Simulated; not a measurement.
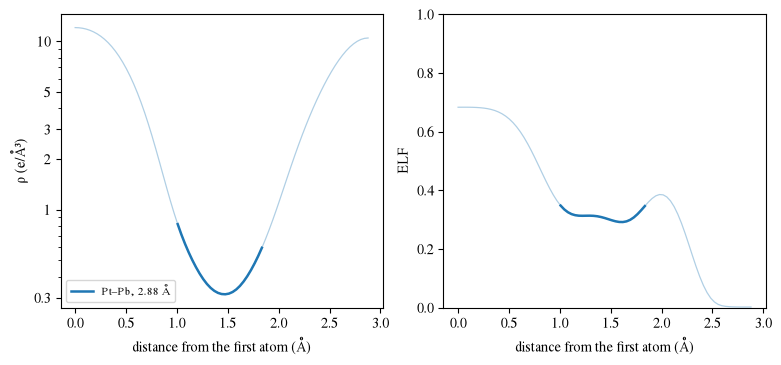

Figure 1: PtPb. Valence pseudo-density and electron localisation function along straight lines between neighbouring atoms. Thin, pale parts lie inside the atomic spheres.

Space group P6₃/mmc.

These are results of DFT PBE, scalar-relativistic, plane waves, PAW, not measurements.

Core electrons are frozen (PAW), so the fields are smoothed inside the atomic spheres.

Question: What can be read from the curves?

Answer: Pt–Pb (2.88 Å): ρ at the midpoint is about 0.32 e/Å³; the ELF is about 0.30 at the midpoint; no shared electron pair shows on this line.

Time and hardware: the PBE single point behind this (4 atoms in its input) took 61 s of wall time on one thread of Intel Xeon Platinum 8488C (Sapphire Rapids). The host was shared with other jobs. The program was a development build.
